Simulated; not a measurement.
# Li3VO4 (Pmn2_1): H_i (bond centre, by O), q = +1, part 2 of 2

How does the lattice of Li3VO4 (Pmn2_1) respond to H_i (bond centre, by O) at charge +1, and which states lie at the filling edge? The model is a cell of 64 host atoms with 1 H put in.

Plane-wave PAW DFT, PBEsol; relaxation and single points of a defect supercell at fixed charge in a uniform background.

So far: The structure; Relaxation, PBEsol.

### 2. Relaxation, PBEsol (continued)

Level of this step: plane-wave PAW DFT, PBEsol; relaxation of all atoms of a defect supercell at fixed charge in a uniform background.

Relaxation path:

| step | energy less that of the first step (eV) | largest force component (eV/Å) |
| --- | --- | --- |
| 1 | 0.0000 | 56.2212 |
| 2 | -10.3112 | 17.0753 |
| 3 | -13.1832 | 7.4838 |
| 4 | -14.5044 | 2.9282 |
| 5 | -15.3191 | 2.2690 |
| 6 | -15.8669 | 2.2265 |
| 7 | -16.3669 | 3.8850 |
| 8 | -17.1026 | 4.5136 |
| 9 | -17.6607 | 2.4044 |
| 10 | -17.9709 | 1.6694 |
| 11 | -18.1299 | 0.6923 |
| 12 | -18.2106 | 0.2076 |
| 13 | -18.2564 | 0.4068 |
| 14 | -18.2717 | 0.2257 |
| 15 | -18.2728 | 0.2178 |
| 16 | -18.2796 | 0.0289 |
| 17 | -18.2793 | 0.0846 |
| 18 | -18.2801 | 0.0177 |
| 19 | -18.2802 | 0.0049 |

Relaxation step 17 was tried and not accepted.

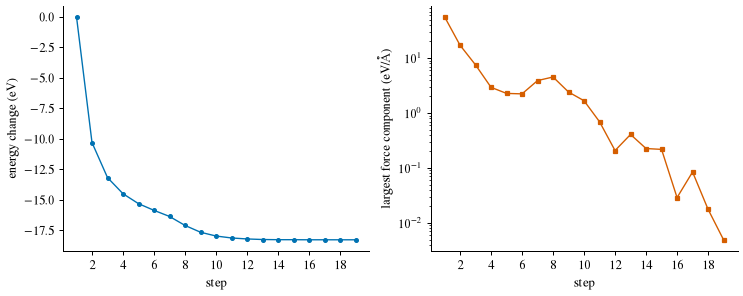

Energy and largest force along the relaxation.

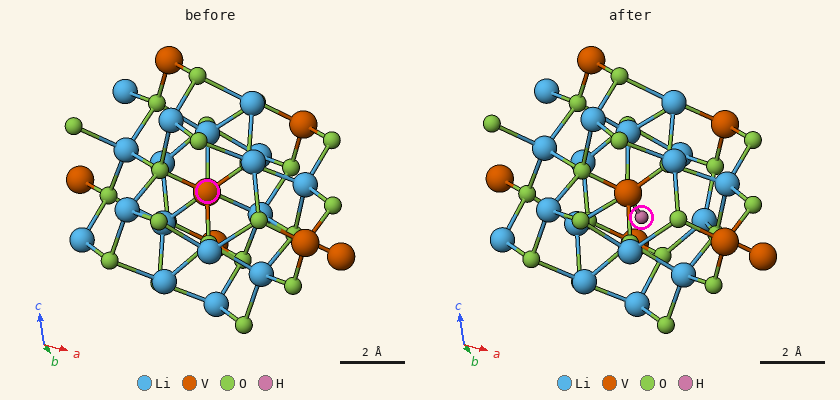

Before and after: the atoms that start within 5 Å of the centre. H65, which moves most, is ringed if it is among them. H lies hidden behind other atoms in this view.

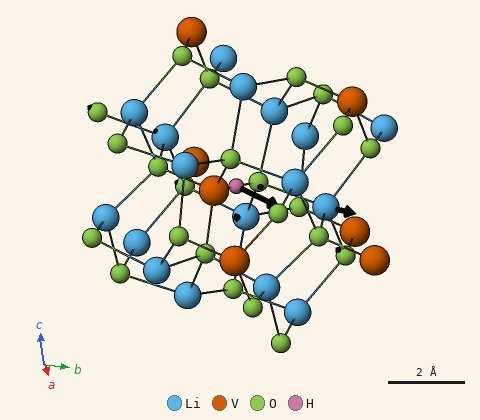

Displacements in the relaxation from the typed sites near the centre, scaled, the mean shift taken out; the longest in the cell stands for 1.73 Å.

The atoms that moved most (Å, from the sites as typed, ahead of the random displacement, the mean shift of all atoms taken out):

| atom | dx | dy | dz | length |
| --- | --- | --- | --- | --- |
| H65 | 0.702 | -1.100 | 1.136 | 1.730 |
| Li16 | 0.106 | 0.090 | 0.773 | 0.785 |
| Li10 | 0.012 | -0.157 | -0.203 | 0.257 |
| O44 | -0.038 | 0.135 | -0.142 | 0.199 |
| O52 | 0.035 | -0.161 | 0.020 | 0.166 |
| O49 | 0.002 | 0.034 | -0.146 | 0.150 |
| Li21 | 0.078 | 0.087 | 0.079 | 0.141 |
| O41 | -0.016 | 0.020 | -0.121 | 0.124 |

The largest force component ends at 0.0049 eV/Å, within the tolerance of 0.01 eV/Å. The energy fell by 18.28 eV, counted from the randomly displaced start.

Neighbours of H65 at the end:

```
atom  distance (Å)
 O52         1.002
 O44         1.857
Li16         2.025
Li10         2.073
 V32         2.504
Li24         2.712
Li20         2.747
 O38         2.775
 O64         2.783
 V27         2.822
 O54         2.824
```

### 3. Single point on the relaxed structure

This run also reports how far each state near the gap is spread.

File qp1.point/input.yaml:

```yaml
crystal:
  checkpoint: "../qp1.relax_smeared.run"
  host: checkpoint
total_charge: 1
basis:
  ecutwfc: 420
  xc_grid: 2
hamiltonian:
  xc: pbesol
kpoints:
  mp_grid: { grid: [1, 1, 1] }
scf:
  occupations: { method: fermi_dirac, width: 0.01 }
  max_iter: 80
output:
  forces: true
  eigenvalues: true
  charged_corrections:
    epsilon: [3.25, 3.13, 3.33]
    static_epsilon: [6.65, 6.29, 7.7]
    defect_position: [0.655632, 0.584557, 0.684134]
  eigenstates: { localisation: true }
  populations: true
  band_densities: [{ bands: [v1, v1] }, { bands: [c1, c1] }]
  write_density: true
  write_potential: true
  volumetric_format: npy
  elf: true
checkpoint:
  read: "../qp1.relax_smeared.run"
  write: "../qp1.point.run"
  compress: false
  write_wavefunctions: false
  write_every: 100000
```

Command:

```sh
> dft run input.yaml --threads 4 --pin off --max-ram 7536MiB --backend cpu --events-out ev --progress --plain --runs-dir out
```

Numbers of over 12 decimals in the logs are rounded to 6 here.

What it wrote:

```text
[...]
crystal.checkpoint: the structure is that of <dir>, a `relax` run, at its step 19: its result, under pbesol at a charge of 1 e; 65 atoms read, 0 with a starting moment; crystal.structure_sha256 for this input is
[...]
Crystal: 65 atoms, lattice volume = 670.475 Å³
Basis set: ecut = 420 eV, 13091 PW (Γ), exchange–correlation on 144×144×144 points (8 copies of the dense FFT grid, shifted against one another)
Bands: 249, of which v1, the nominal top of the filled ones, is band 184 counted from 1 (183 counted from 0)
Symmetry: 1 space group operations
[...]
k-points: 1
[...]
Stability of the state it starts from, as read at its close in the unpolarized treatment: not read negative (Ritz values of 1 − χ₀K, real part plus size of imaginary part, from 1.1 to 1.4, by its mixing steps under no symmetry)
[...]
SCF iter   1: F=—  HF=-45994.281890 eV  |F-HF|=—  |Δ(HF+E_count)|=         —  Δρ=1.89e-6  dr2=2.77e-8  ethr=2.38e-11  ⟨swp⟩=4.0  Hψ=605  notcnv=0
[...]
SCF iter   2: F=-45994.281890 eV  HF=-45994.281890 eV  |F-HF|=1.31e-8  |Δ(HF+E_count)|=   3.38e-9  Δρ=1.62e-6  dr2=2.17e-8  ethr=7.53e-12  ⟨swp⟩=8.0  Hψ=1166  notcnv=0
SCF 1 converged in 2 iterations: F = -45994.281890 eV  dr2 = 2.17e-8
[...]
SCF converged after 2 iterations
Free energy (F): -45994.281890 eV
[...]
Internal energy: -45994.281890 eV  (E = F + TS)
E sigma→0 (E₀):  -45994.281890 eV
Fermi energy:    4.852892 eV
[...]
--- Forces (eV/Å), atoms counted from 1 ---
  atom   1  Li    -0.00017007    -0.00073164    -0.00002350
  atom   2  Li     0.00004491     0.00025298    -0.00006865
  [... 7 atoms left out ...]
  atom  10  Li     0.00066445    -0.00323735    -0.00097183
  [... 2 atoms left out ...]
  atom  13  Li    -0.00048004     0.00054577    -0.00073916
  [... 10 atoms left out ...]
  atom  24  Li    -0.00004780     0.00052434    -0.00063412
  [... 7 atoms left out ...]
  atom  32  V     -0.00100972     0.00079060    -0.00044281
  [... 14 atoms left out ...]
  atom  47  O     -0.00021251    -0.00084455     0.00019019
  [... 4 atoms left out ...]
  atom  52  O      0.00062103    -0.00341101     0.00337345
  [... 3 atoms left out ...]
  atom  56  O     -0.00031667     0.00163601     0.00018360
  [... 4 atoms left out ...]
  atom  61  O      0.00037192    -0.00019216     0.00037908
  [... 2 atoms left out ...]
  atom  64  O      0.00009877    -0.00014858     0.00018183
  atom  65  H     -0.00058391     0.00424592    -0.00493046
  max |Σ_I F_I| component: 2.16e-5 eV/Å
[...]
F Makov-Payne    = n/a  (the rows are of the electrons' constant alone; dft place-levels tells what screens the charge)
[...]
--- Band table (eV) ---
[...]
--- Löwdin populations: 65 sites ---
  site symbol       q [e]
     0     Li      2.2578
     1     Li      2.2597
  [... 7 atoms left out ...]
     9     Li      2.2553
  [... 2 atoms left out ...]
    12     Li      2.2581
  [... 10 atoms left out ...]
    23     Li      2.2560
  [... 7 atoms left out ...]
    31      V     11.6415
  [... 14 atoms left out ...]
    46      O      6.7174
  [... 4 atoms left out ...]
    51      O      6.7427
  [... 3 atoms left out ...]
    55      O      6.7330
  [... 4 atoms left out ...]
    60      O      6.7271
  [... 2 atoms left out ...]
    63      O      6.7946
    64      H      0.6502
  spilling = 0.006083 (of n_electrons = 368.000000)
--- Band densities, each state counted as filled ---
  window                                       electrons  max residual (eV)  cut levels
  bands: [v1, v1]                               2.000000            4.7e-10           0
  bands: [c1, c1]                               2.000000             1.2e-4           0
```

It took 2.6 s on 4 threads of Intel Xeon 6975P-C (Granite Rapids), shared host; peak memory 0.94 GiB.

States next to the filling edge at the first k-point, on the run's own zero (eigenstates.tsv). The participation number counts the atoms that a state is spread over, of 65; bands count from 0.

| spin | band | energy (eV) | occupation | participation | largest share on | share |
| --- | --- | --- | --- | --- | --- | --- |
| both | 178 | 2.985 | 2.00 | 13.8 | O40 | 0.13 |
| both | 179 | 3.004 | 2.00 | 17.2 | O63 | 0.13 |
| both | 180 | 3.023 | 2.00 | 18.2 | O48 | 0.13 |
| both | 181 | 3.073 | 2.00 | 19.2 | O51 | 0.11 |
| both | 182 | 3.111 | 2.00 | 21.8 | O51 | 0.09 |
| both | 183 | 3.130 | 2.00 | 23.0 | O45 | 0.10 |
| both | 184 | 6.575 | 0.00 | 2.2 | V32 | 0.66 |
| both | 185 | 6.724 | 0.00 | 2.2 | V32 | 0.67 |
| both | 186 | 7.170 | 0.00 | 4.7 | V29 | 0.39 |
| both | 187 | 7.197 | 0.00 | 3.5 | V27 | 0.53 |
| both | 188 | 7.209 | 0.00 | 3.2 | V29 | 0.54 |

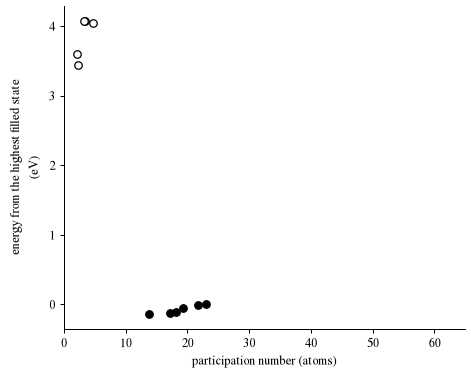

States next to the filling edge at the first k-point: energy against spread. Filled marks are occupied, open marks empty.

Under PBEsol at the zone centre alone, the highest filled state is spread over 23 of 65 atoms, and the lowest empty one, 3.45 eV above it, is spread over 2 of 65 atoms.

Valence electrons by atom (Löwdin), nearest atoms first, with the excess over far atoms of the same element, which can also hold differences between inequivalent host sites (the log counts sites from 0):

```
atom  distance from the centre (Å)  electrons  excess
 V32                          0.87     11.641  -0.031
 O52                          0.98      6.743  -0.064
 H65                          1.73      0.650       -
 O61                          2.11      6.727  -0.080
 O56                          2.13      6.733  -0.074
 O47                          2.18      6.717  -0.090
Li24                          2.52      2.256  -0.003
Li10                          2.64      2.255  -0.003
```

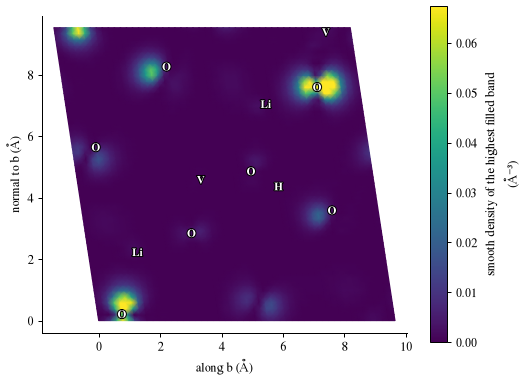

Smooth density of the highest filled band in the bc plane at fractional x = 0.656, through the centre, with atoms of Li and V and O and H within 0.45 Å of it.

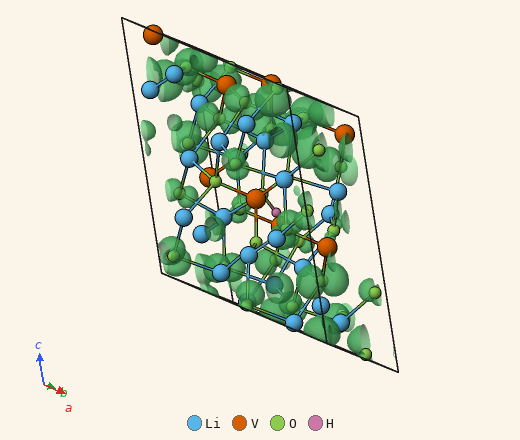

Surface of smooth density of the highest filled band = 0.012 Å⁻³, which holds about 70 % of the integral of its size. Bonds to atoms that aren't drawn are left out.

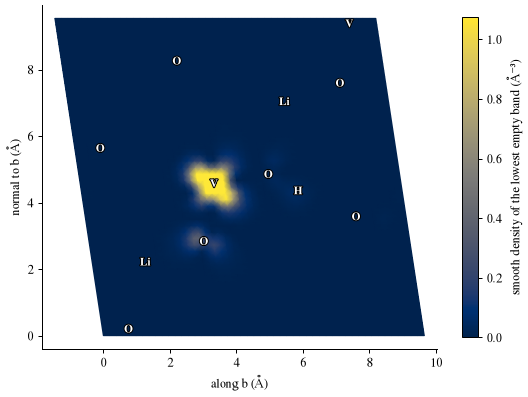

Smooth density of the lowest empty band in the bc plane at fractional x = 0.656, through the centre, with atoms of Li and V and O and H within 0.45 Å of it.

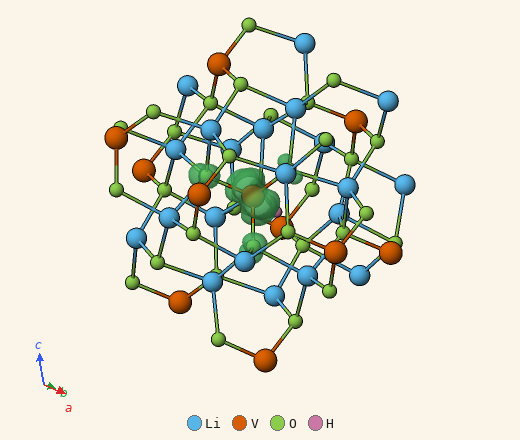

Surface of smooth density of the lowest empty band = 0.091 Å⁻³, which holds about 70 % of the integral of its size. Atoms within 5.5 Å of the centre are drawn.

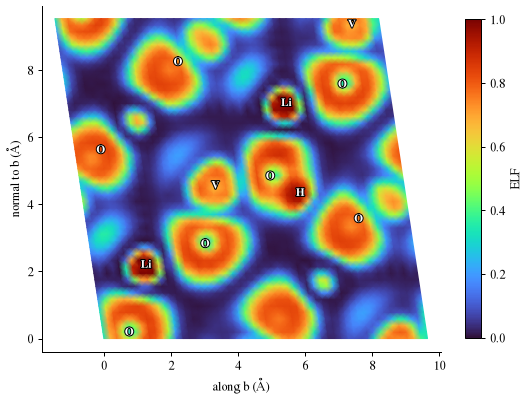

ELF in the bc plane at fractional x = 0.656, through the centre, with atoms of Li and V and O and H within 0.45 Å of it. It is the smooth field of the valence electrons, not physical close to the nuclei.

From the caveats of place-levels on the PBEsol run of this state at the zone centre alone, each cut to its opening words:

- charge +1: it parts from the run at its places by a charge that spreads by about 2.2 Å along one vector (1.3 Å or more is wide), by its potential at epsilon [3.25, 3.13, [...]
- charge +1: its only k-point is the zone centre, where a defect's energies can be off by tenths of an eV or more
- charge +1: its alignment with the host at atomic sites is doubtful: the mean over the far sites moves by -0.0703 eV from their farther parts to their nearer, more than [...]

### 4. Outcome

| Property | Result |
| --- | --- |
| charge | +1 |
| total moment | none, the run has no spin polarisation |
| energy gained in the first finished relaxation of this state as set up | 18.28 eV, from the start as set up |
| largest displacement from the places given at the start | 1.73 Å |
| neighbours of H65 | O 1.00, O 1.86, Li 2.02, Li 2.07, V 2.50, Li 2.71, Li 2.75 Å |
| highest filled state at the first k-point | spread over 23 of 65 atoms |
| lowest empty state at the first k-point | 3.45 eV above it, spread over 2 of 65 atoms |

At charge +1 the cell relaxes by 18.28 eV from its start (a figure that depends in part on that start) in its first finished relaxation; after the last one (PBEsol) atoms stand up to 1.73 Å from the places given at the start; at the first k-point the highest filled state is spread over 23 of 65 atoms and the lowest empty one lies 3.45 eV above it. place-levels (PBEsol) holds charge +1 at 0 μB. The energy fell by 18.280 eV from the randomly displaced start; against the sites as typed, H65 ends farthest off, by 1.73 Å, once the mean shift is taken out. H65 ends 1.73 Å from where it was put, so the defect's name tells the start alone. Against a neutral run at the same places, place-levels reads the difference in charge as wide (2.16 Å where it is widest against the cell, wide from 1.34 Å); the carrier so read can be that of either run. Limits: sampling at the zone centre alone can move energies of charged and open-shell states by tenths of an eV or more in cells of this size; PBEsol makes the gap too small and tends to spread out bound carriers.

[Logs are printed without paths, hosts, clocks, repeated set-up lines and the standing remarks that a program may print on its own settings, such as how far it seeks lower states.]

[Hosts, paths, dates, database ids (printed as entryN), source tags and the programs' standing remarks are cut or masked in the printed files.]

[A defect's name tells the site on which it was built; relaxed atoms can leave that site.]

[For some hosts the program warned that the k-mesh of the response run may be too coarse for force constants and the static dielectric constant; such warnings are not shown here.]
